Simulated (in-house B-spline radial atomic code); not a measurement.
# Pr⁵⁵⁺: ionisation energy by several methods

How far do functionals differ on the ionisation energy of Pr⁵⁵⁺? Each run solves Pr⁵⁵⁺ and then the next ion ([He] 2s1).

The numbers are computed with in-house B-spline radial atomic code version 1 (Dirac-Coulomb, several functionals; spherical all-electron atom at the radial basis limit), except any that are marked as measured or tabulated.

## Step 1: The atom as given

```
element       : praseodymium (Z = 59)
charge        : +55
electrons     : 4
configuration : [He] 2s2
nucleus       : Fermi, rms radius 4.892 fm
```

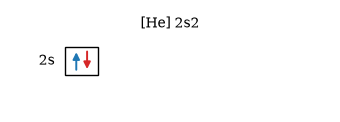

Occupation of the outer shells (arrows by Hund's rule).

## Step 2: OLYP

Settings, as recorded:

```ini
Z = 59
electrons = 4.0
configuration = [He] 2s2
hamiltonian = dirac
method = optx,lyp
spin_polarised = False
nucleus = fermi
rms_radius = 4.8919
mass_number = 141
atomic_mass = 140.907659604
speed_of_light = 137.035999084
```

From the run's result record (rounded, not every field):

```text
{
  "status": "converged",
  "scf [iteration, energy, orbital gradient]": [
    [1, -4481.62942332, 6.61],
    [2, -4485.80016745, 0.0659],
    [3, -4485.80060479, 0.0326],
    [4, -4485.80071133, 0.0161],
    [5, -4485.80074563, 0.000193],
    [6, -4485.80074563, 1.3e-06],
    [7, -4485.80074563, 2.27e-08]
  ],
  "energy [hartree]": {"total": -4485.80074563, "kinetic": 4986.58559215, "nuclear": -9570.64904628, "coulomb": 150.339334669, "xc": -52.0766261691},
  "breit [hartree]": {"gaunt": 3.532369, "retardation": -0.07371419, "frequency_dependence": 0.005372687},
  "qed [hartree]": {"self_energy": 5.760787, "uehling": -0.8872966, "wichmann_kroll": 0.02440032},
  "recoil [hartree]": 0.01746406,
  "total_with_corrections [hartree]": -4477.42136331,
  "orbitals [hartree, bohr; first row names the columns]": [
    ["name", "occ", "eps", "<r>", "<r^2>", "<1/r>", "r_max", "density_at_nucleus", "small_component", "breit_shift", "self_energy", "hyperfine_A/g_I (MHz)"],
    ["1s1/2", 2.0, -1749.5426, 0.023981, 0.00078117, 64.898, 0.015386, 170650.0, 0.048084, 3.1241, 2.5109, 68883000.0],
    ["2s1/2", 2.0, -425.15835, 0.09725, 0.01116, 16.213, 0.084556, 23917.0, 0.011622, 0.3346, 0.36946, 9270400.0]
  ],
  "sum_r [bohr^k]": {"-1": 162.2216, "1": 0.242462, "2": 0.023883},
  "density_at_nucleus [bohr^-3]": 389143.3,
  "ionisation_energy [hartree]": 429.265622,
  "ionisation_energy_with_corrections [hartree]": 428.637138
}
```

Wall time 0.12 s (1 thread, shared host).

The run also solves the next ion with the same method; the record keeps the difference, ionisation_energy.

## Step 3: LDA (PW92)

The settings differ from step 2 so:

```diff
@@ -4,3 +4,3 @@
 hamiltonian = dirac
-method = optx,lyp
+method = lda,pw
 spin_polarised = False
```

Main fields:

```text
{
  "status": "converged",
  "scf [iteration, energy, orbital gradient]": [
    [1, -4475.84913108, 6.4],
    [2, -4479.81143727, 0.0741],
    [3, -4479.81196307, 0.0366],
    [4, -4479.81209085, 0.018],
    [5, -4479.81213186, 0.000241],
    [6, -4479.81213186, 1.59e-07]
  ],
  "energy [hartree]": {"total": -4479.81213186, "kinetic": 4979.11967711, "nuclear": -9563.11962658, "coulomb": 150.235484141, "xc": -46.0476665292},
  "breit [hartree]": {"gaunt": 3.524626, "retardation": -0.07376752, "frequency_dependence": 0.005372957},
  "qed [hartree]": {"self_energy": 5.749608, "uehling": -0.8854371, "wichmann_kroll": 0.02435412},
  "recoil [hartree]": 0.01744075,
  "total_with_corrections [hartree]": -4471.44993416,
  "orbitals [hartree, bohr; first row names the columns]": [
    ["name", "occ", "eps", "<r>"],
    ["1s1/2", 2.0, -1747.6916, 0.024008],
    ["2s1/2", 2.0, -424.69923, 0.097287]
  ],
  "sum_r [bohr^k]": {"-1": 162.0939, "1": 0.2425907, "2": 0.02390505},
  "ionisation_energy [hartree]": 428.889457,
  "ionisation_energy_with_corrections [hartree]": 428.261792
}
```

It took 0.21 s on 1 thread, shared host.

## Step 4: PBEsol

The settings differ from step 3 so:

```diff
@@ -4,3 +4,3 @@
 hamiltonian = dirac
-method = lda,pw
+method = pbesol
 spin_polarised = False
```

Main fields:

```text
{
  "status": "converged",
  "scf [iteration, energy, orbital gradient]": [
    [1, -4479.17078934, 6.5],
    [2, -4483.25348781, 0.0738],
    [3, -4483.25400532, 0.0364],
    [4, -4483.25413117, 0.018],
    [5, -4483.2541716, 0.000233],
    [6, -4483.2541716, 1.6e-07]
  ],
  "energy [hartree]": {"total": -4483.2541716, "kinetic": 4983.74136068, "nuclear": -9567.78063913, "coulomb": 150.296514861, "xc": -49.5114080097},
  "breit [hartree]": {"gaunt": 3.529171, "retardation": -0.07378935, "frequency_dependence": 0.005377216},
  "qed [hartree]": {"self_energy": 5.75757, "uehling": -0.8867492, "wichmann_kroll": 0.02438622},
  "recoil [hartree]": 0.01745415,
  "total_with_corrections [hartree]": -4474.88075201,
  "orbitals [hartree, bohr; first row names the columns]": [
    ["name", "occ", "eps", "<r>"],
    ["1s1/2", 2.0, -1748.7569, 0.023995],
    ["2s1/2", 2.0, -424.90857, 0.097261]
  ],
  "sum_r [bohr^k]": {"-1": 162.1729, "1": 0.2425125, "2": 0.02389127},
  "ionisation_energy [hartree]": 429.086222,
  "ionisation_energy_with_corrections [hartree]": 428.45793
}
```

It took 0.12 s on 1 thread, shared host.

## Step 5: PBE

The settings differ from step 4 so:

```diff
@@ -4,3 +4,3 @@
 hamiltonian = dirac
-method = pbesol
+method = pbe,pbe
 spin_polarised = False
```

Main fields:

```text
{
  "status": "converged",
  "scf [iteration, energy, orbital gradient]": [
    [1, -4481.32388358, 6.54],
    [2, -4485.47892686, 0.0767],
    [3, -4485.47947904, 0.0378],
    [4, -4485.47961321, 0.0187],
    [5, -4485.47965626, 0.000244],
    [6, -4485.47965627, 2.7e-07]
  ],
  "energy [hartree]": {"total": -4485.47965627, "kinetic": 4986.59397179, "nuclear": -9570.65837864, "coulomb": 150.335380435, "xc": -51.7506298578},
  "breit [hartree]": {"gaunt": 3.531862, "retardation": -0.07385321, "frequency_dependence": 0.005384057},
  "qed [hartree]": {"self_energy": 5.762619, "uehling": -0.8875721, "wichmann_kroll": 0.02440648},
  "recoil [hartree]": 0.01746281,
  "total_with_corrections [hartree]": -4477.09934802,
  "orbitals [hartree, bohr; first row names the columns]": [
    ["name", "occ", "eps", "<r>"],
    ["1s1/2", 2.0, -1749.5664, 0.023989],
    ["2s1/2", 2.0, -425.08328, 0.097241]
  ],
  "sum_r [bohr^k]": {"-1": 162.2217, "1": 0.2424607, "2": 0.02388258},
  "ionisation_energy [hartree]": 429.271766,
  "ionisation_energy_with_corrections [hartree]": 428.642933
}
```

It took 0.12 s on 1 thread, shared host.

## Step 6: The ladder

| method | rung | total energy (hartree) | ΔSCF (eV) | with Breit, QED, recoil (eV) | −ε highest (eV) | corrected ΔSCF less tabulated (eV) |
| --- | --- | --- | --- | --- | --- | --- |
| LDA (PW92) | LDA | -4479.8121 | 11670.7 | 11653.6 | 11556.7 (2s1/2) | +12.6 |
| OLYP | GGA | -4485.8007 | 11680.9 | 11663.8 | 11569.1 (2s1/2) | +22.8 |
| PBEsol | GGA | -4483.2542 | 11676.0 | 11658.9 | 11562.4 (2s1/2) | +17.9 |
| PBE | GGA | -4485.4797 | 11681.1 | 11664.0 | 11567.1 (2s1/2) | +23.0 |

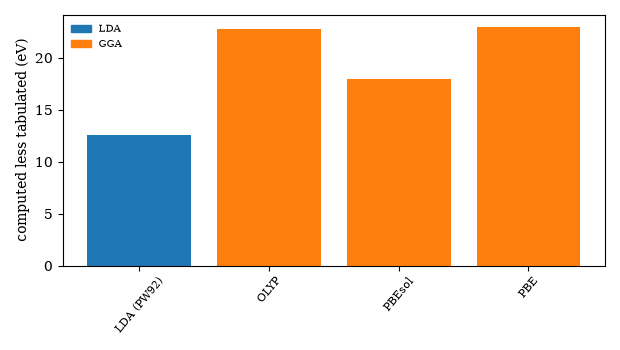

Error of each method against the tabulated value; one colour a rung.

What this shows: The tabulated ionisation energy is 11641 ± 5 eV (tabulated theoretical; NIST Atomic Spectra Database). LDA (PW92) comes nearest (+12.6 eV) and PBE is farthest (+23.0 eV, 0.20 %). Open shells are averaged (over orientations, and over spins where the run is restricted), while tables refer to the lowest levels.

Cost against accuracy (CPU time on one thread of a shared host; * marks runs that also wrote radial tables):

| method | CPU time | miss (eV) |
| --- | --- | --- |
| OLYP | 0.12 s | +22.8 |
| PBEsol | 0.12 s | +17.9 |
| PBE | 0.12 s | +23.0 |
| LDA (PW92) | 0.21 s | +12.6 |
